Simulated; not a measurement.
# Where Cu_i (6-fold void) puts its levels in the gap of CuRhO2 (R-3m)

Wanted: the transition levels of a self-interstitial in CuRhO2 (R-3m), from a cell of 24 host atoms with 1 Cu put in.

Main program and level: unnamed code; place-levels on PBEsol runs: charge-transition levels and formation energies with image-charge correction and potential alignment at the atomic sites; PAW set soft_1.

**1. The structure**

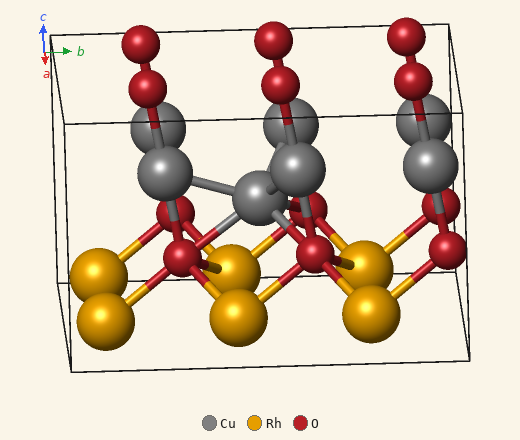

The cell as given, slightly off an axis (copper grey, rhodium orange, oxygen red).

The cell holds 25 atoms: 7 Cu, 6 Rh and 12 O. Its edges and angles: a = 6.143 Å, b = 9.215 Å, c = 5.911 Å, α = 74.9°, β = 74.9°, γ = 60.0°. It derives from CuRhO2 (space group R-3m). Nearest the centre at fractional (0.860, 0.573, 0.839): Cu25 at 0.00 Å, Cu5 at 1.99 Å, Cu21 at 1.99 Å, Cu9 at 1.99 Å, O7 at 2.00 Å, O23 at 2.00 Å, O11 at 2.00 Å, Rh18 at 2.61 Å.

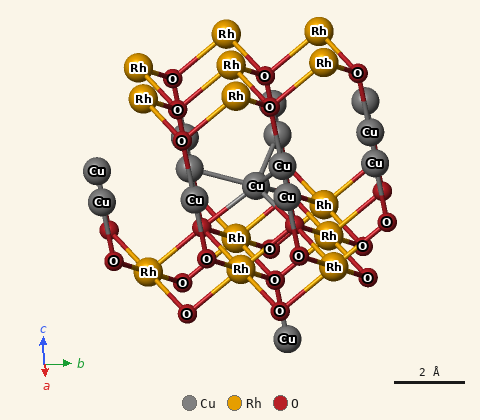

The atoms within 5 Å of the centre.

Screening for the image-charge correction: ε∞ = (12.56, 12.56, 11.17), ε0 = (14.32, 14.32, 11.77), computed on the host (DFPT, PBEsol).

The cell's shortest repeat is 5.9 Å.

**2. What was run first**

Levels follow from differences of total energies between charge states, each relaxed by itself.

Each atom starts 0.05 Å or so off its site in a random direction. Forces are taken at one point at (¼, ¼, ¼). The cell holds 1 electron more than the neutral one, with a uniform background that keeps it neutral on the whole.

The sampling was tested on the host first: at the k-points planned (1x1x1 shifted 0.25 0.25 0.25) its energy lies -0.005 eV an atom from the dense-mesh value, under the bound of 0.02 eV set for this test; that bounds the host's error, not the defect's.

One state's input; the others differ in charge, spin, start and seed, and in occupations where the table says so.

qm1.relax/input.yaml

```yaml
crystal:
  lattice:
    - [-3.07171626, 5.32036864, 0.0]
    - [-9.21514879, 0.0, 0.0]
    - [-1.53585813, 0.88672811, 5.63838604]
  atoms:
    - { symbol: Cu, position: [0.0, 0.0, 0.0] }
    - { symbol: Rh, position: [0.25, 0.16666667, 0.5] }
    - { symbol: O, position: [0.0538223, 0.03588153, 0.67706623] }
    - { symbol: O, position: [0.4461777, 0.2974518, 0.32293377] }
    - { symbol: Cu, position: [0.0, 0.33333333, 0.0] }
    - { symbol: Rh, position: [0.25, 0.5, 0.5] }
    - { symbol: O, position: [0.0538223, 0.36921486, 0.67706623] }
    - { symbol: O, position: [0.4461777, 0.63078514, 0.32293377] }
    - { symbol: Cu, position: [0.0, 0.66666667, 0.0] }
    - { symbol: Rh, position: [0.25, 0.83333333, 0.5] }
    - { symbol: O, position: [0.0538223, 0.7025482, 0.67706623] }
    - { symbol: O, position: [0.4461777, 0.96411847, 0.32293377] }
    - { symbol: Cu, position: [0.5, 0.0, 0.0] }
    - { symbol: Rh, position: [0.75, 0.16666667, 0.5] }
    - { symbol: O, position: [0.5538223, 0.03588153, 0.67706623] }
    - { symbol: O, position: [0.9461777, 0.2974518, 0.32293377] }
    - { symbol: Cu, position: [0.5, 0.33333333, 0.0] }
    - { symbol: Rh, position: [0.75, 0.5, 0.5] }
    - { symbol: O, position: [0.5538223, 0.36921486, 0.67706623] }
    - { symbol: O, position: [0.9461777, 0.63078514, 0.32293377] }
    - { symbol: Cu, position: [0.5, 0.66666667, 0.0] }
    - { symbol: Rh, position: [0.75, 0.83333333, 0.5] }
    - { symbol: O, position: [0.5538223, 0.7025482, 0.67706623] }
    - { symbol: O, position: [0.9461777, 0.96411847, 0.32293377] }
    - { symbol: Cu, position: [0.860123, 0.573415, 0.839261] }
  host:
    repeats: [2, 3, 1]
    atoms:
      - { symbol: Cu, position: [0.0, 0.0, 0.0] }
      - { symbol: Rh, position: [0.5, 0.5, 0.5] }
      - { symbol: O, position: [0.10764459, 0.10764459, 0.67706623] }
      - { symbol: O, position: [0.89235541, 0.89235541, 0.32293377] }
total_charge: -1
basis:
  ecutwfc: 420
  xc_grid: 2
hamiltonian:
  xc: pbesol
  pseudopotentials: { kind: paw, paw: { folder: soft_1 }, xc_functional: pbe }
kpoints:
  mp_grid: { grid: [1, 1, 1], shift: [0.25, 0.25, 0.25] }
scf:
  occupations: { method: fixed }
  max_iter: 100
output:
  forces: true
  charged_corrections:
    epsilon: [12.56, 12.56, 11.17]
    static_epsilon: [14.32, 14.32, 11.77]
    defect_position: [0.860123, 0.573415, 0.839261]
relax:
  f_tol: 0.01
  max_steps: 80
  random_displacement: { amplitude: 0.05, seed: 5416 }
checkpoint:
  write: "../qm1.relax.run"
  compress: false
  write_wavefunctions: true
  write_every: 100000
```

Started as:

```bash
dft run input.yaml --threads 8 --pin off --max-ram 15073MiB --backend cpu --events-out ev --progress --plain --runs-dir out
```

Defect states can disperse in a cell of this size, so the energy is taken again at a 2×2×2 shifted mesh, on the relaxed structure.

The run of this state that the levels use, under PBEsol:

qm1.point/input.yaml

```yaml
crystal:
  checkpoint: "../qm1.relax.run"
  host: checkpoint
total_charge: -1
basis:
  ecutwfc: 420
  xc_grid: 2
hamiltonian:
  xc: pbesol
  pseudopotentials: { kind: paw, paw: { folder: soft_1 }, xc_functional: pbe }
kpoints:
  mp_grid: { grid: [2, 2, 2], shift: [0.5, 0.5, 0.5] }
scf:
  occupations: { method: fermi_dirac, width: 0.01 }
  max_iter: 100
output:
  forces: true
  eigenvalues: true
  charged_corrections:
    epsilon: [12.56, 12.56, 11.17]
    static_epsilon: [14.32, 14.32, 11.77]
    defect_position: [0.860123, 0.573415, 0.839261]
  eigenstates: { localisation: true }
  populations: true
  band_densities: [{ bands: [v1, v1] }, { bands: [c1, c1] }]
  write_density: true
  write_potential: true
  volumetric_format: npy
checkpoint:
  read: "../qm1.relax.run"
  write: "../qm1.point.run"
  compress: false
  write_wavefunctions: false
  write_every: 100000
```

Relaxations under PBEsol at one point at (¼, ¼, ¼); times on 8 threads of AMD EPYC 9B45 (Zen 5), shared host:

| charge | moment (μB) | occupations | outcome | steps | largest displacement against the far atoms (Å) | time |
| --- | --- | --- | --- | --- | --- | --- |
| −1 | 0 | fixed | converged | 26 | 1.13 | 25 s |
| 0 | 1 | fixed | converged | 15 | 1.09 | 33 s |
| +1 | 0 | fixed | converged | 10 | 0.46 | 14 s |
| −1 | 2 | fixed | converged | 19 | 1.12 | 27 s |
| +1 | 2 | fixed | converged | 16 | 1.01 | 20 s |

Single points under PBEsol at a 2×2×2 shifted mesh; times on 8 threads of AMD EPYC 9B45 (Zen 5), shared host:

| charge | moment (μB) | occupations | outcome | time |
| --- | --- | --- | --- | --- |
| −1 | 0 | fermi-dirac | converged | 2.9 s |
| 0 | 1 | fermi-dirac | converged | 6.5 s |
| +1 | 0 | fermi-dirac | converged | 3 s |
| −1 | 2 | fermi-dirac | converged | 6.6 s |
| +1 | 2 | fermi-dirac | converged | 6.4 s |

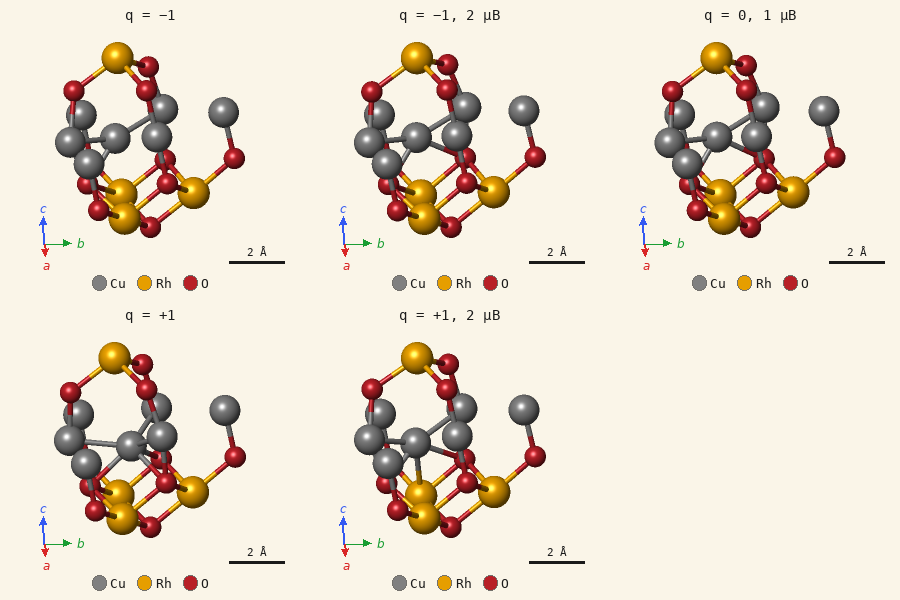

The structures near the centre after relaxation with PBEsol, by charge.

Distances (Å) from Cu25 to the nearest atoms after relaxation with PBEsol:

| charge | moment (μB) | 1. | 2. | 3. | 4. | 5. | 6. |
| --- | --- | --- | --- | --- | --- | --- | --- |
| −1 | 0 | O 2.06 | Cu 2.27 | Cu 2.30 | O 2.35 | Cu 2.52 | Rh 2.55 |
| −1 | 2 | O 2.09 | O 2.23 | Cu 2.25 | Cu 2.27 | Cu 2.54 | Rh 2.56 |
| 0 | 1 | O 2.07 | O 2.23 | Cu 2.24 | Cu 2.25 | Rh 2.58 | Cu 2.59 |
| +1 | 0 | O 2.13 | O 2.17 | O 2.18 | Cu 2.26 | Cu 2.27 | Cu 2.27 |
| +1 | 2 | O 1.96 | O 2.24 | Cu 2.25 | Cu 2.30 | Rh 2.46 | Cu 2.60 |

**3. Levels against the band edges, PBEsol, a 2×2×2 shifted mesh**

A charged cell interacts with its images and the background, and its potential has another zero than the host's. place-levels removes the first by a point-charge model, screened by the static dielectric constant since the ions have relaxed around the charge, and the second by comparing potentials at atoms far from the defect.

The host is a run of the defect-free crystal in the same cutoffs, grids and k-points, so that basis and sampling errors cancel in part in the differences. Its band edges come from a run of the primitive cell that searches the zone for them. Chemical potentials are energies per atom of Cu (fcc), run with the same functional and cutoff.

levels.point.yaml

```yaml
host:
  run: host.point.run
  levels_from: { run: edges.point.run }
states: [qm1.point.run, q0_M1.point.run, qp1.point.run, qm1_M2.point.run, qp1_M2.point.run]
geometry_from:
  qm1.point.run: qm1.relax.run
  q0_M1.point.run: q0_M1.relax.run
  qp1.point.run: qp1.relax.run
  qm1_M2.point.run: qm1_M2.relax.run
  qp1_M2.point.run: qp1_M2.relax.run
  host.point.run: host.relax.run
chemical_potentials:
  Cu:
    energy: -6588.779744
    dataset: "<sha256 of the dataset>"
epsilon: [12.56, 12.56, 11.17]
static_epsilon: [14.32, 14.32, 11.77]
vertical:
  - { from: qm1.point.run, to: qm1.point_neutral.run }
  - { from: qp1.point.run, to: qp1.point_neutral.run }
  - { from: qm1_M2.point.run, to: qm1_M2.point_neutral.run }
  - { from: qp1_M2.point.run, to: qp1_M2.point_neutral.run }
```

Started as:

```bash
dft place-levels levels.point.yaml -- --threads 8 --pin off --max-ram 15073MiB
```

Numbers of over 12 decimals in the logs are rounded to 6 here.

The program printed:

```text
[... repeated set-up lines and file paths are left out, and long positions are rounded to six places ...]
(+1/0) 0.778 eV above the valence edge, in the conduction band; not on the lower envelope
(0/-1) 0.737 eV above the valence edge (+1.061 eV without the band-filling correction), in the conduction band; not on the lower envelope
(+1/-1) 0.757 eV above the valence edge (+0.919 eV without the band-filling correction), in the conduction band: charges between them are lowest nowhere
formation energy of charge +1: +2.120 eV with the Fermi level at the valence edge
formation energy of charge 0: +2.898 eV with the Fermi level at the valence edge
formation energy of charge -1: +3.635 eV with the Fermi level at the valence edge
vertical -1 to 0: no energy, since no alignment is typed
  the change from vertical[0].from (qm1.point.run) to vertical[0].to (qm1.point_neutral.run): by its potential at epsilon [12.56, 12.56, 11.17] it stands at 0.801 0.483 0.737, with an rms radius of about 4.0 Å (2.2 2.4 2.4 Å across the planes of the cell's [...]
vertical +1 to 0: no energy, since no alignment is typed
  the change from vertical[1].from (qp1.point.run) to vertical[1].to (qp1.point_neutral.run): by its potential at epsilon [12.56, 12.56, 11.17] it stands at 0.977 0.639 0.546, with an rms radius of about 3.7 Å (1.8 2.4 2.2 Å across the planes of the cell's [...]
vertical -1 to 0: no energy, since no alignment is typed
  the change from vertical[2].from (qm1_M2.point.run) to vertical[2].to (qm1_M2.point_neutral.run): by its potential at epsilon [12.56, 12.56, 11.17] it stands at 0.677 0.502 0.425, with an rms radius of about 4.3 Å (2.0 2.8 2.5 Å across the planes of the [...]
vertical +1 to 0: no energy, since no alignment is typed
  the change from vertical[3].from (qp1_M2.point.run) to vertical[3].to (qp1_M2.point_neutral.run): by its potential at epsilon [12.56, 12.56, 11.17] it stands at 0.922 0.418 0.515, with an rms radius of about 3.2 Å (2.0 1.9 1.6 Å across the planes of the [...]
  edges by pbesol of host.levels_from (edges.point.run), its mesh sampled to repeats of 30.72 Å (the valence edge +0.022 eV and the conduction edge -0.326 eV from those of the host's own run), gap 0.646 eV; the host is sampled to repeats of 14.67 Å
  the defect's cells are sampled to repeats of 14.67 Å, like sampling
  charge +1: -90879.6966 eV with its correction of +0.937 eV, at epsilon [14.32, 14.32, 11.77], aligned at sites: +0.7075 eV, mean over 14 atomic sites at or beyond 2.96 Å from the defect at [0.8601, 0.5734, 0.8393], with -0.008878 for the charge's moments [...]
  charge 0: +0.000 eV for its dipole among its images, +0.000 omitted
  charge -1: -90852.6486 eV with its correction of -0.686 eV, at epsilon [14.32, 14.32, 11.77], aligned at sites: +0.9154 eV, mean over 14 atomic sites at or beyond 2.96 Å from the defect at [0.8601, 0.5734, 0.8393], with -0.063618 for the charge's moments [...]
  charge +1: states[4] (qp1_M2.point.run) stands 0.689 eV higher, with a moment of 2.00 μB against 0.00
  charge -1: states[3] (qm1_M2.point.run) stands 0.085 eV higher, with a moment of 2.00 μB against 0.00
  of states[2] (qp1.point.run): how wide its charge is, is not read beside other atoms or cores, and a band state would take no correction. [...]
  of states[1] (q0_M1.point.run): its alignment with the host at atomic sites is doubtful: the mean over the far sites moves by +0.0619 eV from their farther parts to their nearer, more than 0.05 eV. [...]
  of states[0] (qm1.point.run): it parts from the run at its places by a charge that spreads by about 2.4 Å along one vector (1 Å or more is wide), by its potential at epsilon [12.56, 12.56, 11.17], taken for that of held ions (one typed too small widens it), [...]
  of states[4] (qp1_M2.point.run): it parts from the run at its places by a charge that spreads by about 2 Å along one vector (0.9 Å or more is wide), by its potential at epsilon [12.56, 12.56, 11.17], taken for that of held ions (one typed too small widens [...]
  of states[3] (qm1_M2.point.run): it parts from the run at its places by a charge that spreads by about 2.5 Å along one vector (1 Å or more is wide), by its potential at epsilon [12.56, 12.56, 11.17], taken for that of held ions (one typed too small widens [...]
  of vertical[0].from (qm1.point.run): it parts from the run at its places by a charge that spreads by about 2.4 Å along one vector (1 Å or more is wide), by its potential at epsilon [12.56, 12.56, 11.17], taken for that of held ions (one typed too small [...]
  of vertical[1].from (qp1.point.run): it parts from the run at its places by a charge that spreads by about 2.2 Å along one vector (1 Å or more is wide), by its potential at epsilon [12.56, 12.56, 11.17], taken for that of held ions (one typed too small [...]
  of vertical[1].to (qp1.point_neutral.run): its moments are held at its close (magnetization.spin_locking), by a field of 0.056 eV a Bohr magneton, and its energy and levels are of the state that this holds: a run that lets them go can end lower
  of vertical[2].from (qm1_M2.point.run): its moments are held at its close (magnetization.spin_locking), by a field of 0.067 eV a Bohr magneton, and its energy and levels are of the state that this holds: a run that lets them go can end lower; [...]
  of vertical[2].to (qm1_M2.point_neutral.run): it set out from the moments of a save, which an earlier run chose (saved_moments_taken)
  of vertical[3].from (qp1_M2.point.run): its moments are held at its close (magnetization.spin_locking), by a field of 0.144 eV a Bohr magneton, and its energy and levels are of the state that this holds: a run that lets them go can end lower; [...]
  of vertical[3].to (qp1_M2.point_neutral.run): it set out from the moments of a save, which an earlier run chose (saved_moments_taken)
```

It took 0.3 s on 8 threads of AMD EPYC 9B45 (Zen 5), shared host.

Under PBEsol the gap is 0.65 eV, (+1/0) 0.78 (outside the gap), (0/−1) 0.74 (outside the gap) (with band filling) eV.

Levels between the charges placed, in eV above the valence top:

|  | gap (eV) | (+1/0) | (0/−1) |
| --- | --- | --- | --- |
| PBEsol | 0.65 | 0.78 | 0.74 |

Corrections by state:

| charge | moment (μB) | image terms and alignment (eV) | band filling (eV) | ε used | over the lowest of its charge, as the program ranks them, band filling apart (eV) |
| --- | --- | --- | --- | --- | --- |
| +1 | 0.0 | 0.937 | - | principal values (11.77, 14.32, 14.32) | 0.000 |
| 0 | 1.0 | 0.000 | - | - | 0.000 |
| −1 | 0.0 | -0.686 | -0.324 | principal values (11.77, 14.32, 14.32) | 0.000 |
| +1 | 2.0 | 0.896 | - | principal values (11.77, 14.32, 14.32) | 0.689 |
| −1 | 2.0 | -0.701 | - | principal values (11.77, 14.32, 14.32) | 0.085 |

The charged structures listed were also run neutral, and place-levels reads from each pair, by the potential or the spins, how wide the charge is by which they differ; that can be the carrier of either run.

| charge | rms radius (Å) | spread where it is widest against the cell (Å) | wide from (Å) | reading |
| --- | --- | --- | --- | --- |
| +1 | 3.7 | 2.22 | 0.98 | wide |
| −1 | 4.0 | 2.38 | 0.98 | wide |

The neutral runs of these pairs need not share the spin of the lowest neutral state, and very wide values only mean spread over the cell.

From the program's caveats on the states, each cut to its opening words:

- charge +1: how wide its charge is, is not read beside other atoms or cores, and a band state would take no correction
- charge +1: the far atoms show a dipole or second moment of the defect's charge, for which the correction takes or leaves out 1.872 eV: further moments aren't read, and [...]
- charge 0 (1 μB): its alignment with the host at atomic sites is doubtful: the mean over the far sites moves by +0.0619 eV from their farther parts to their nearer, more than [...]
- charge −1: it parts from the run at its places by a charge that spreads by about 2.4 Å along one vector (1 Å or more is wide), by its potential at epsilon [12.56, 12.56, [...]
- charge −1: a band-filling correction moves a carrier to the host's band edge, which changes its energy by -0.324 eV
- charge −1: its alignment with the host at atomic sites is doubtful: the mean over the far sites moves by +0.0999 eV from their farther parts to their nearer, more than [...]
- charge −1: the far atoms show a dipole or second moment of the defect's charge, for which the correction takes or leaves out 1.926 eV: further moments aren't read, and [...]
- charge +1 (2 μB): it parts from the run at its places by a charge that spreads by about 2 Å along one vector (0.9 Å or more is wide), by its potential at epsilon [12.56, 12.56, [...]
- charge +1 (2 μB): its alignment with the host at atomic sites is doubtful: the mean over the far sites moves by +0.0663 eV from their farther parts to their nearer, more than [...]
- charge +1 (2 μB): its moments are held at its close (magnetization.spin_locking), by a field of 0.144 eV a Bohr magneton, and its energy and levels are of the state that this [...]
- charge −1 (2 μB): it parts from the run at its places by a charge that spreads by about 2.5 Å along one vector (1 Å or more is wide), by its potential at epsilon [12.56, 12.56, [...]
- charge −1 (2 μB): its alignment with the host at atomic sites is doubtful: the mean over the far sites moves by +0.0592 eV from their farther parts to their nearer, more than [...]
- charge −1 (2 μB): the far atoms show a dipole or second moment of the defect's charge, for which the correction takes or leaves out 0.697 eV: further moments aren't read, and [...]
- charge −1 (2 μB): its moments are held at its close (magnetization.spin_locking), by a field of 0.067 eV a Bohr magneton, and its energy and levels are of the state that this [...]

Chemical potentials of the elements' reference phases, run alike. Formation energies (elemental references), with the Fermi level at the valence top and at the conduction bottom (gap 0.65 eV):

| charge | at valence top (eV) | at conduction bottom (eV) | correction included (eV) |
| --- | --- | --- | --- |
| +1 | 2.12 | 2.77 | 0.94 |
| 0 | 2.90 | 2.90 | 0.00 |
| −1 | 3.63 | 2.99 | -1.01 |

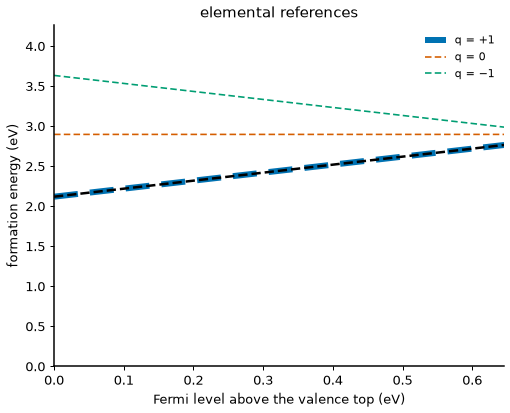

Formation energy against Fermi level; the thick line follows the lowest charge state.

**4. The same at the relaxations' own k-points**

The relaxations' own energies give the levels at their sampling, for comparison.

levels.relax_mesh.yaml

```yaml
host:
  run: host.relax.run
  levels_from: { run: edges.relax.run }
states: [qm1.relax.run, q0_M1.relax.run, qp1.relax.run, qm1_M2.relax.run, qp1_M2.relax.run]
chemical_potentials:
  Cu:
    energy: -6588.779744
    dataset: "<sha256 of the dataset>"
```

Started as:

```bash
dft place-levels levels.relax_mesh.yaml -- --threads 8 --pin off --max-ram 15073MiB
```

The program printed:

```text
(+1/0) 0.606 eV above the valence edge, 0.040 eV under the conduction edge
[...]
formation energy of charge +1: +2.082 eV with the Fermi level at the valence edge
formation energy of charge 0: +2.688 eV with the Fermi level at the valence edge
formation energy of charge -1: +3.418 eV with the Fermi level at the valence edge
  edges by pbesol of host.levels_from (edges.relax.run), its mesh sampled to repeats of 30.72 Å (the valence edge +0.135 eV and the conduction edge -0.385 eV from those of the host's own run), gap 0.646 eV; the host is sampled to repeats of 7.34 Å
[... the lines on each state left out ...]
```

Elapsed: 0.11 s, on 8 threads.

Levels between neighbouring charges, in eV above the valence top:

|  | gap (eV) | (+1/0) | (0/−1) |
| --- | --- | --- | --- |
| one point at (¼, ¼, ¼) | 0.65 | 0.61 | 0.73 |
| a 2×2×2 shifted mesh | 0.65 | 0.78 | 0.74 |

Going from one point at (¼, ¼, ¼) to a 2×2×2 shifted mesh moves the levels that carry no band-filling term by up to 0.17 eV and formation energies against the elements by up to 0.22 eV; band-filling terms, which differ between samplings, are in these energies.

[end of part 1 of 2]

[Logs are printed without paths, hosts, clocks, repeated set-up lines and the standing remarks that a program may print on its own settings, such as how far it seeks lower states.]

[Hosts, paths, dates, database ids (printed as entryN), source tags and the programs' standing remarks are cut or masked in the printed files.]

[Where a table of states has a column of steps, it counts the stored structures, which are thinned; the runs took as many ionic steps or more.]

[A defect's name tells the site on which it was built; relaxed atoms can leave that site.]

[For some hosts the program warned that the k-mesh of the response run may be too coarse for force constants and the static dielectric constant; such warnings are not shown here.]
